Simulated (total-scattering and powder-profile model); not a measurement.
# Lines and peaks in the powder pattern of KAlH₄

KAlH₄ (space group Pnma, No. 62); a = 8.823 Å, b = 5.859 Å and c = 7.387 Å. The scan is simulated, not measured: kinematic lines for Cu Kα₁ and Kα₂ radiation, an instrument's peak width, crystallites of 100 nm, a background and counting noise; each point is the mean of three steps.

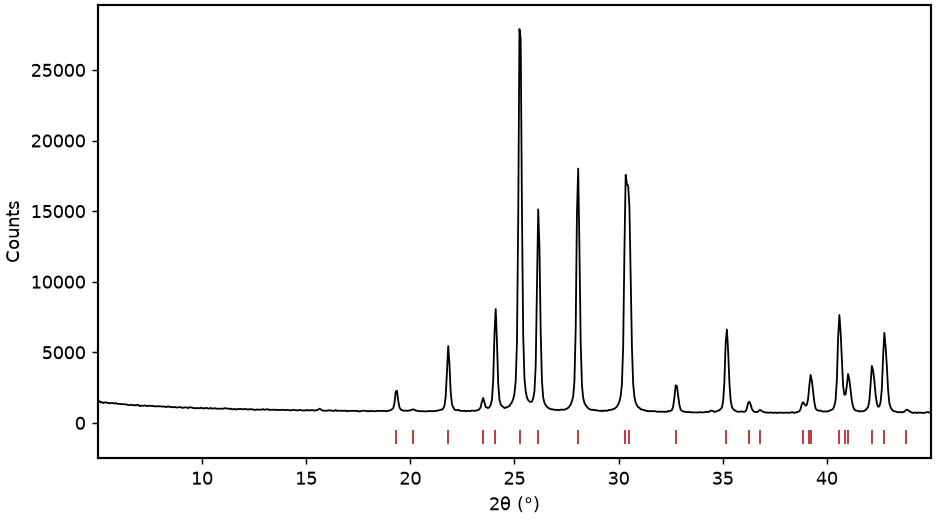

The ticks mark the lines that reach 0.4 % of the strongest. Of the 15 that reach 3 % of the strongest, 14 form maxima of their own and one merges with a neighbour. The highest peak, at 25.27°, is (210) with d = 3.524 Å. Kα₂ sets a second peak of half the height beside each line, 0.11° higher for (401) at 42.7°, where a line is 0.15° wide, so that the two merge.
